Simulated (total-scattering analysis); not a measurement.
# S(Q) of liquid 1,4-dioxane

The sample is liquid 1,4-dioxane at 300 K, 700 atoms in a periodic box. The method: classical molecular dynamics, MMFF94 bonds, angles, torsions, charges and radii (Halgren, J. Comput. Chem. 17, 490 (1996)) in harmonic and 12-6 forms. The density is 1.03 g/cm³, the mean pressure 0.1 GPa at fixed volume. All curves are averages over 8.0 ps.

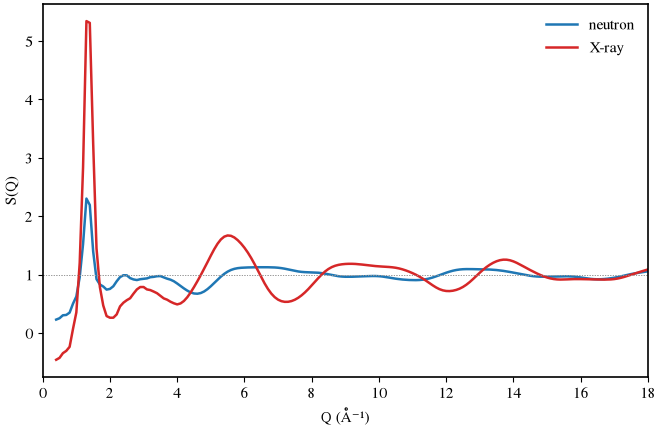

The X-ray curve is highest at Q = 1.35 Å⁻¹ (S ≈ 5.8), the neutron curve at 1.34 Å⁻¹ (S ≈ 2.4). The two differ because they weigh the pairs of atoms differently: C–O counts for 33 % with X-rays (at Q = 0, by the numbers of electrons) and 7 % with neutrons, H–H for 3 % and 34 %. For neutrons all hydrogen is taken as deuterium. The first clear peak of the X-ray curve, at 1.35 Å⁻¹, stands for a repeat length of 2π/Q = 4.65 Å. S(Q) may fall below zero in this (Faber–Ziman) form, because a smooth part from the difference between the atoms, ⟨f²⟩ − ⟨f⟩², is taken off first.

```
pair  share for X-rays at Q = 0 (%)  share for neutrons (%)
 H–H                            2.8                    34.0
 C–H                           16.7                    33.8
 C–O                           33.3                     7.4
 C–C                           25.0                     8.4
 O–H                           11.1                    14.8
 O–O                           11.1                     1.6
```

Measured cost: 2.1 min on 1 thread of Arm Neoverse V2, shared host (LAMMPS, dynamics of 48300 steps in all, H4C2O, 700 atoms).

[The MMFF94 radii named for the starting cell were scaled by 0.96; in molecules described by MMFF94, hydrogen bound to N, O or S took a small fixed 12-6 site in their place.]
